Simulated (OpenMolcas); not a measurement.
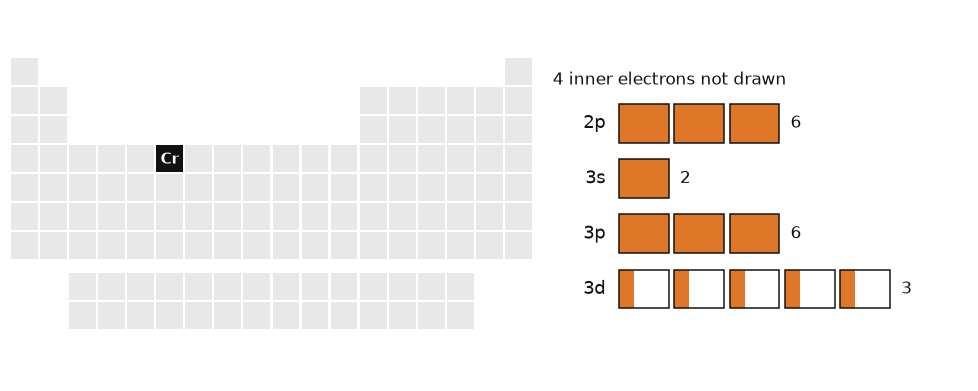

**Figure 1.** Left, the place of chromium in the periodic table; right, the outer shells of the leading configuration of the lowest level: a box for each of the 2l + 1 orbitals, shaded by the share of the shell that is filled, with the electron count at the right.

**Cr³⁺: multiconfigurational calculation (part 1 of 2)**

- system: Cr³⁺, among 3 point charges of −2 e at 1.72 Å, trigonal planar (D3h), whose field is part of the energies.
- method: state-averaged CASSCF, active space 3 electrons in the shell 3d, basis ANO-RCC-VTZP, DKH2 scalar Hamiltonian, spin-orbit coupling by RASSI with atomic mean-field integrals (OpenMolcas)

Input:
```
&GATEWAY
Coord
1

Cr 0.0 0.0 0.0
Basis=ANO-RCC-VTZP
Group=NoSym
NoMove
AngMom=0.0 0.0 0.0
AMFI
XField
3 Angstrom 0
1.720000 0.000000 0.000000 -2.000000
-0.860000 1.489564 0.000000 -2.000000
-0.860000 -1.489564 0.000000 -2.000000
&SEWARD
&RASSCF
FileOrb=start.orb
Symmetry=1
Spin=4
nActEl=3 0 0
Inactive=9
Ras2=5
CIRoot=10 10 1
SDav=10
CIMx=300
Iter=120 100
PrWF=0.3
OrbListing=Nothing
MaxOrb=0
>>> COPY $Project.JobIph JOB001
&RASSCF
FileOrb=start.orb
Symmetry=1
Spin=2
nActEl=3 0 0
Inactive=9
Ras2=5
CIRoot=40 40 1
SDav=40
CIMx=300
Iter=120 100
PrWF=0.3
OrbListing=Nothing
MaxOrb=0
>>> COPY $Project.JobIph JOB002
&RASSI
NrOfJobIphs=2 10 40
1 2 3 4 5 6 7 8 9 10
1 2 3 4 5 6 7 8 9 10 11 12 13 14 15 16 17 18 19 20 21 22 23 24 25 26 27
28 29 30 31 32 33 34 35 36 37 38 39 40
IphNames
JOB001
JOB002
EJob
SpinOrbit
DIPRint=1.0
SOCoupling=1000.0
Subsets=2
Property=9
'ANGMOM' 1 'ANGMOM' 2 'ANGMOM' 3 'MLTPL  1' 1 'MLTPL  1' 2 'MLTPL  1' 3
'AMFI' 1 'AMFI' 2 'AMFI' 3
SOProperty=3
'ANGMOM' 1 'ANGMOM' 2 'ANGMOM' 3
```

The file start.orb holds starting orbitals from an earlier step. A driver script formed the levels outside the program, from RASSI's spin-orbit matrix and the active-space energies, averaged over the components of each term or state.

Hardware: 1 thread of Arm Neoverse V1, 24 GiB of memory available, shared host.

Launched with:
```bash
OMP_NUM_THREADS=1 MOLCAS_MEM=1689 MOLCAS_PROJECT=a pymolcas a.inp > a.log  # once for each step of the input, in one work folder
```

Log (extracts):
```
--- SEWARD ---
Basis set label: CR.ANO-RCC...6S5P3D2F1G.

      Electronic valence basis set:
      ------------------
      Associated Effective Charge  24.000000 au
      Associated Actual Charge     24.000000 au
      Nuclear Model: Point charge

      Shell  nPrim  nBasis  Cartesian Spherical Contaminant
         s      21       6        X
         p      15       5        X
         d      10       3                 X
         f       6       2                 X
         g       4       1                 X
                  Relativistic Douglas-Kroll-Hess integrals:
                    - DKH order of Hamiltonian: 2
                    - DKH order of Properties : 0
                  Atomic mean-field integrals
--- RASSCF ---
Wave function specifications:
      -----------------------------

      Number of closed shell electrons          18
      Number of electrons in active shells       3
      Max number of holes in RAS1 space          0
      Max nr of electrons in RAS3 space          0
      Number of inactive orbitals                9
      Number of active orbitals                  5
      Number of secondary orbitals              45
      Spin quantum number                      1.5
      State symmetry                             1
Orbital specifications:
      -----------------------

      Symmetry species                           1
                                                 a
      Frozen orbitals                            0
      Inactive orbitals                          9
      Active orbitals                            5
      RAS1 orbitals                              0
      RAS2 orbitals                              5
      RAS3 orbitals                              0
      Secondary orbitals                        45
      Deleted orbitals                           0
      Number of basis functions                 59
      Number of CSFs                            10
      Number of root(s) required                10
      Iter CI   SX   CI       RASSCF       Energy    max ROT     max BLB   max BLB  Level Ln srch  Step   QN
          iter iter root      energy       change     param      element    value   shift minimum  type update
 Nr of preliminary CI iterations:   1
      Total energies have been shifted. Add                -1000.00 au
        1   1   14    0   -53.04442707    0.00E+00  -2.24E-01*   7  21 1 -4.04E-01*  0.17   0.00    SX    NO
        2   1   16    0   -53.29050688   -2.46E-01* -5.69E-02    9  23 1  1.95E-01*  0.40   0.00    SX    NO
        3   1   15    0   -53.30925395   -1.87E-02* -1.77E-02    7  21 1 -4.23E-02*  0.32   0.00    SX    NO
        4   1   14    0   -53.31090130   -1.65E-03* -8.70E-03    9  23 1  1.93E-02*  0.34   0.00    SX    NO
        5   1   13    0   -53.31110476   -2.03E-04* -1.53E-03    8  22 1 -5.90E-03*  0.33   0.76    QN   YES
        6   1   10    0   -53.31113246   -2.77E-05* -6.24E-04   12  16 1  3.00E-04*  0.34   1.05    QN   YES
        7   1    8    0   -53.31113297   -5.10E-07* -2.31E-04    7  14 1  8.97E-05   0.34   1.33    QN   YES
        8   1    7    0   -53.31113302   -4.38E-08* -1.49E-05    8  10 1 -8.87E-06   0.34   1.02    QN   YES
        9   1    5    0   -53.31113302   -2.98E-10  -2.07E-06    9  23 1 -2.77E-06   0.34   1.14    QN   YES
      Convergence after  9 iterations
       10   1    5    0   -53.31113302   -2.23E-11  -2.07E-06    9  20 1  5.19E-07   0.34   1.14    QN   YES
      Natural orbitals and occupation numbers for root  1
      sym 1:   0.145938   0.854062   1.000000   0.854062   0.145938
      Natural orbitals and occupation numbers for root  2
      sym 1:   0.500000   0.500000   1.000000   0.500000   0.500000
      Natural orbitals and occupation numbers for root  3
      sym 1:   0.500000   0.500000   1.000000   0.500000   0.500000
::    RASSCF root number  1 Total energy:  -1053.35638525
::    RASSCF root number  2 Total energy:  -1053.35204985
::    RASSCF root number  3 Total energy:  -1053.35202031
::    RASSCF root number  4 Total energy:  -1053.33713291
::    RASSCF root number  5 Total energy:  -1053.33713291
::    RASSCF root number  6 Total energy:  -1053.33447654
::    RASSCF root number  7 Total energy:  -1053.33447654
::    RASSCF root number  8 Total energy:  -1053.26627889
::    RASSCF root number  9 Total energy:  -1053.22068849
::    RASSCF root number 10 Total energy:  -1053.22068849
--- RASSCF ---
Wave function specifications:
      -----------------------------

      Number of closed shell electrons          18
      Number of electrons in active shells       3
      Max number of holes in RAS1 space          0
      Max nr of electrons in RAS3 space          0
      Number of inactive orbitals                9
      Number of active orbitals                  5
      Number of secondary orbitals              45
      Spin quantum number                      0.5
      State symmetry                             1
Orbital specifications:
      -----------------------

      Symmetry species                           1
                                                 a
      Frozen orbitals                            0
      Inactive orbitals                          9
      Active orbitals                            5
      RAS1 orbitals                              0
      RAS2 orbitals                              5
      RAS3 orbitals                              0
      Secondary orbitals                        45
      Deleted orbitals                           0
      Number of basis functions                 59
      Number of CSFs                            40
      Number of root(s) required                40
      Iter CI   SX   CI       RASSCF       Energy    max ROT     max BLB   max BLB  Level Ln srch  Step   QN
          iter iter root      energy       change     param      element    value   shift minimum  type update
 Nr of preliminary CI iterations:   1
      Total energies have been shifted. Add                -1000.00 au
        1   1   12    0   -53.19683131    0.00E+00   1.89E-02   14  31 1 -1.08E-02*  0.32   0.00    SX    NO
        2   1   12    0   -53.19786884   -1.04E-03*  2.76E-03    7  23 1 -1.30E-02*  0.30   0.00    SX    NO
        3   1   11    0   -53.19794689   -7.80E-05*  2.19E-03    7  23 1  1.84E-03*  0.31   0.00    SX    NO
        4   1   10    0   -53.19795588   -9.00E-06*  3.79E-04    7  23 1 -1.51E-03*  0.30   0.00    SX    NO
        5   1   10    0   -53.19795704   -1.16E-06* -2.18E-04    7  23 1  3.79E-04*  0.30   0.76    QN   YES
        6   1    8    0   -53.19795722   -1.82E-07* -5.06E-05    6  16 1 -2.26E-05   0.30   1.07    QN   YES
        7   1    7    0   -53.19795723   -3.69E-09  -1.19E-05    8  22 1 -8.70E-06   0.30   1.20    QN   YES
      Convergence after  7 iterations
        8   1    7    0   -53.19795723   -1.59E-10  -1.19E-05    9  14 1 -4.67E-07   0.30   1.20    QN   YES
      Natural orbitals and occupation numbers for root  1
      sym 1:   0.066477   0.946870   0.960089   0.960088   0.066477
      Natural orbitals and occupation numbers for root  2
      sym 1:   0.208080   1.616470   0.188776   0.830343   0.156332
      Natural orbitals and occupation numbers for root  3
      sym 1:   0.207464   1.616491   0.830343   0.188776   0.156926
::    RASSCF root number  1 Total energy:  -1053.28455586
::    RASSCF root number  2 Total energy:  -1053.28256124
::    RASSCF root number  3 Total energy:  -1053.28256124
::    RASSCF root number  4 Total energy:  -1053.27637536
::    RASSCF root number  5 Total energy:  -1053.27637536
::    RASSCF root number  6 Total energy:  -1053.27615212
::    RASSCF root number  7 Total energy:  -1053.27406660
::    RASSCF root number  8 Total energy:  -1053.27406660
::    RASSCF root number  9 Total energy:  -1053.26973771
::    RASSCF root number 10 Total energy:  -1053.26973771
::    RASSCF root number 11 Total energy:  -1053.26476738
::    RASSCF root number 12 Total energy:  -1053.26466370
::    RASSCF root number 13 Total energy:  -1053.25458666
::    RASSCF root number 14 Total energy:  -1053.25458666
::    RASSCF root number 15 Total energy:  -1053.25083141
::    RASSCF root number 16 Total energy:  -1053.25083141
::    RASSCF root number 17 Total energy:  -1053.23682851
::    RASSCF root number 18 Total energy:  -1053.23682851
::    RASSCF root number 19 Total energy:  -1053.23112419
::    RASSCF root number 20 Total energy:  -1053.23100181
::    RASSCF root number 21 Total energy:  -1053.22208663
::    RASSCF root number 22 Total energy:  -1053.21285457
::    RASSCF root number 23 Total energy:  -1053.21285457
::    RASSCF root number 24 Total energy:  -1053.20146543
::    RASSCF root number 25 Total energy:  -1053.19568518
::    RASSCF root number 26 Total energy:  -1053.19568518
::    RASSCF root number 27 Total energy:  -1053.17512589
::    RASSCF root number 28 Total energy:  -1053.17512589
::    RASSCF root number 29 Total energy:  -1053.15208391
::    RASSCF root number 30 Total energy:  -1053.15208391
```

(Continued in part 2.) Outcome of the run: converged.

Timing: the OpenMolcas run behind this took 11 s (wall time) on one thread of Arm Neoverse V1. The machine was shared with other jobs, which can slow a run.
